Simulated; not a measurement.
**AlN₂H (triplet): trial inputs and their diagnosis at a displaced geometry (v1)**

2 inputs are run for AlN₂H (triplet) as typed; the log has to tell whether the result can be used and what must change.

Program: an electronic-structure code, Gaussian basis. Level of theory: the settings change from run to run. These are calculated values, not measurements.

26 further runs of the same task are left out: 6 for a known fault of the program, 12 that didn't finish, 8 set aside as unsound or not needed.

### Step 1. What is computed

The geometry is a PBE0/def2-TZVP stationary point (not a proven minimum) with its atoms shifted at random (size 0.040 Å).

4 atoms, charge 0, spin multiplicity 3.

Atoms are counted from 1 here; the program's logs count them from 0.

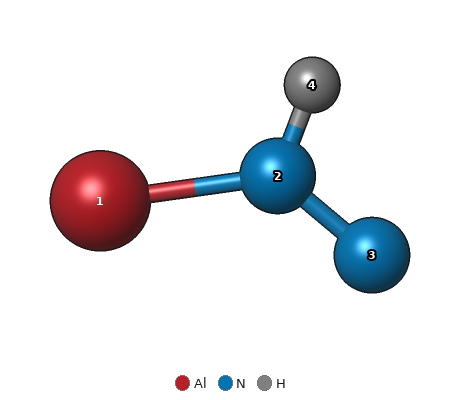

The structure; aluminium red, nitrogen blue, hydrogen grey; atoms are numbered from 1 in the order of the file.

Coordinates:

```xyz
4
AlHN2
Al   -0.0106   -0.0857    1.2201
N    -0.0114    0.3909   -0.6041
N     0.0366   -0.3255   -1.6845
H    -0.0662    1.3848   -0.8575
```

### Step 2. Attempt 1

in.yaml reads:

```yaml
crystal:
  periodic: [false, false, false]
  atoms:
    - {symbol: Al, position_ang: [-0.010578, -0.085675, 1.220133]}
    - {symbol: N, position_ang: [-0.011411, 0.390874, -0.604141]}
    - {symbol: N, position_ang: [0.036553, -0.325489, -1.684533]}
    - {symbol: H, position_ang: [-0.066224, 1.384813, -0.857496]}
basis:
  gaussian: {orbitals: cc-pVDZ}
magnetization: {spin_polarized: false, initial_magnetization: 2}
correlation: {method: sc_nevpt2, electrons: valence, active_space: {window: {electrons: 4, orbitals: 4}, states: [{multiplicity: 3, weights: [1, 1, 1, 1, 1, 1, 1, 1, 1, 1, 1, 1, 1, 1, 1, 1, 1, 1, 1, 1, 1, 1, 1, 1, 1, 1, 1, 1, 1, 1]}]}}
accuracy: high
```

Run with:

```
dft run in.yaml --threads 1 --pin off --events-out ev --progress --plain --max-ram 2393MiB
```

Standard output:

```text
Functional definition: HF
  name "HF"
  cite "Fock, Z. Phys. 61, 126 (1930) doi:10.1007/BF01340294"
  parent pbe
  exchange = exact_x
  correlation = 0
1122 factors; integrals over basis functions are off by at most 3.3e-9 eV
mean field evaluation 1: about -9557.1586 eV, gradient 2.1e1 eV
mean field evaluation 2: about -9557.2617 eV, gradient 2.1e1 eV
mean field evaluation 4: about -9559.8581 eV, gradient 6.8e0 eV
mean field evaluation 8: about -9560.4119 eV, gradient 4.7e-1 eV
mean field evaluation 16: about -9560.4172 eV, gradient 2.6e-6 eV
mean field evaluation 32: about -9557.7102 eV, gradient 1.6e-1 eV
mean field -9560.41715601 eV, -351.3388501999 hartree, gradient 5.2e-8 eV, S^2 2.000000; 2 other end points of the search recorded, 0 dependent functions left out
reference -9560.41715601 eV, -351.3388501999 hartree; 15, 13 occupied and 36, 38 virtual orbitals, 1122 factors
Error: 30 states are sought, and the space of determinants holds 15 states of this symmetry and spin
```

It took 3.1 s on 1 thread of Intel Xeon at 2.50GHz, shared host.

**Diagnosis.** The run stopped with an error. The list of states asked for (weights, spin or count) can't be met. Fix: mend what the message names.

### Step 3. Attempt 2

in.yaml reads:

```yaml
crystal:
  periodic: [false, false, false]
  atoms:
    - {symbol: Al, position_ang: [-0.010578, -0.085675, 1.220133]}
    - {symbol: N, position_ang: [-0.011411, 0.390874, -0.604141]}
    - {symbol: N, position_ang: [0.036553, -0.325489, -1.684533]}
    - {symbol: H, position_ang: [-0.066224, 1.384813, -0.857496]}
basis:
  gaussian: {orbitals: cc-pVDZ}
magnetization: {spin_polarized: false, initial_magnetization: 2}
correlation: {active_space: {ras: {orbitals: [6, 2, 36], electrons: 15, max_holes: 2, max_particles: 2}, fixed_orbitals: true}}
accuracy: high
output: {forces: true}
```

The command is unchanged.

Standard output:

```text
Functional definition: HF
  name "HF"
  cite "Fock, Z. Phys. 61, 126 (1930) doi:10.1007/BF01340294"
  parent pbe
  exchange = exact_x
  correlation = 0
1122 factors; integrals over basis functions are off by at most 3.3e-9 eV
mean field evaluation 1: about -9557.1586 eV, gradient 2.1e1 eV
mean field evaluation 2: about -9557.2617 eV, gradient 2.1e1 eV
mean field evaluation 4: about -9559.8581 eV, gradient 6.8e0 eV
mean field evaluation 8: about -9560.4119 eV, gradient 4.7e-1 eV
mean field evaluation 16: about -9560.4172 eV, gradient 2.6e-6 eV
mean field evaluation 32: about -9557.7102 eV, gradient 1.6e-1 eV
mean field -9560.41715601 eV, -351.3388501999 hartree, gradient 5.2e-8 eV, S^2 2.000000; 2 other end points of the search recorded, 0 dependent functions left out
reference -9560.41715601 eV, -351.3388501999 hartree; 15, 13 occupied and 36, 38 virtual orbitals, 1122 factors
Error: 15 electrons in 44 orbitals form no window around the highest filled level of the reference
```

Wall time 3.3 s (1 thread of Intel Xeon at 2.50GHz, shared host).

What is wrong: The run stopped with an error. The electron count of the restricted space is wrong. Fix: count the correlated electrons again.

### Step 4. Summary

```csv
attempt,level,ended,cause,time
1,"NEVPT2(4,4)/cc-pVDZ",stopped by an error,"the list of states asked for (weights, spin or count) can't be met",3.1 s
2,CISD/cc-pVDZ,stopped by an error,the electron count of the restricted space is wrong,3.3 s
```

2 stopped by an error.
